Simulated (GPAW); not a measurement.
Consider CdSe (F-43m).

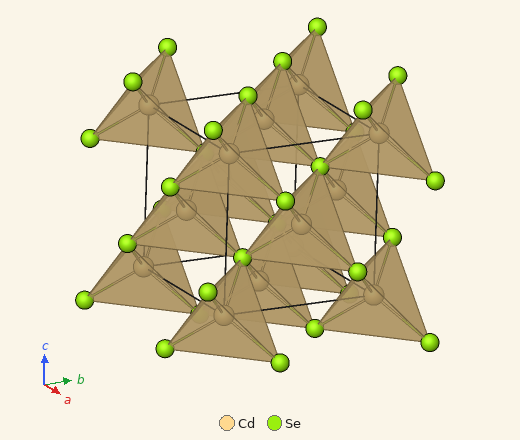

The structure (cadmium orange, selenium green). Some periodic images of atoms are drawn too.

```xyz
2
Lattice="0.0000 3.0703 3.0703 3.0703 0.0000 3.0703 3.0703 3.0703 0.0000" Properties=species:S:1:pos:R:3 pbc="T T T"
Cd    0.0000    0.0000    0.0000
Se    1.5351    1.5351    1.5351
```

Absorber: atom 2, with 4 Cd at 2.66 Å (tetrahedral, site symmetry -43m). Method: GPAW, LDA, excited-electron core hole (neutral cell), 12-atom cell with 7.5 Å between holes, 3×3×3 k points, dipole transitions, Gaussian full width 2.33 eV up to 4 eV, rising linearly to 3.5 eV at 25 eV.

Q: What does the Se K edge look like?

Main maxima up to 30 eV above the zero (height): 4.2 eV (1.50), 13.0 eV (1.12), 21.6 eV (1.04) and 28.2 eV (1.14). A K edge sees empty p states on the absorber. 

The Se K spectrum (energy from the lowest empty level; intensity scaled to a mean of 1 over the first 20 eV):

```
E (eV)  intensity
  -2.0       0.02
  -0.5       0.36
   1.0       1.24
   2.5       1.44
   4.0       1.50
   5.5       1.31
   7.0       0.97
   8.5       0.53
  10.0       0.56
  11.5       0.93
  13.0       1.12
  14.5       0.96
  16.0       0.80
  17.5       0.82
  19.0       0.88
  20.5       0.99
  22.0       1.03
  23.5       0.93
  25.0       0.90
  26.5       1.02
  28.0       1.13
  29.5       1.07
  31.0       0.95
```

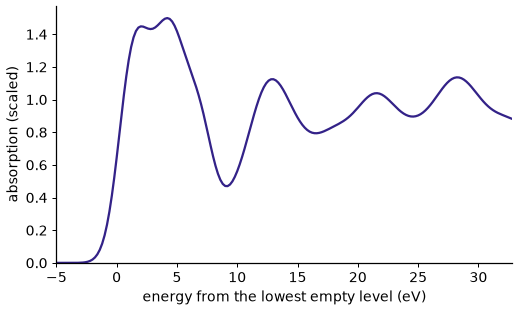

The Se K edge.

The script folds with a Gaussian, whereas the core hole's own line is a Lorentzian, so the onset is too steep and the first peak too high. The unit cell's mesh shows no gap over 0.35 eV. That is right for a metallic compound; for a small-gap or correlated insulator it would be the fault of the functional or of the assumed magnetic order, and the hole would be screened too well. The mesh is coarse (0.34 Å⁻¹ between points), so small maxima may be mesh ripples. Lifetime broadening is put in by hand, and intensities beyond about 20 eV depend on it and on the partial waves. The structure is a computed Materials Project entry and may be a hypothetical form.

Wall times of the underlying runs (GPAW, LDA, CdSe, cutoff 430 eV), all on 4 MPI ranks of Arm Neoverse V2, shared host:

| run | atoms | k-mesh | spectrum's k-mesh | empty bands | core hole | wall time |
| --- | --- | --- | --- | --- | --- | --- |
| SCF | 2 | 7×7×7 | – | – | – | 4.2 s |
| core-level spectrum | 12 | 3×3×3 | 3×3×3 | 209 | XCH | 3.7 min |

[Banner, clock and machine lines of the logs are left out without a mark of their own.]

[Logs are printed without paths, hosts, clocks, repeated set-up lines and the standing remarks that a program may print on its own settings, such as how far it seeks lower states.]

[Hosts, paths, dates, database ids (printed as entryN), source tags and the programs' standing remarks are cut or masked in the printed files.]

[Lists of maxima count a maximum above −3 eV only where it reaches 4 % of the highest in the window and stands out from its surroundings by 2 % of it (1.5 % where it reaches 55 %); shoulders and weaker maxima are passed over, and of the rest the first, up to two pre-edge ones and the few strongest are named.]
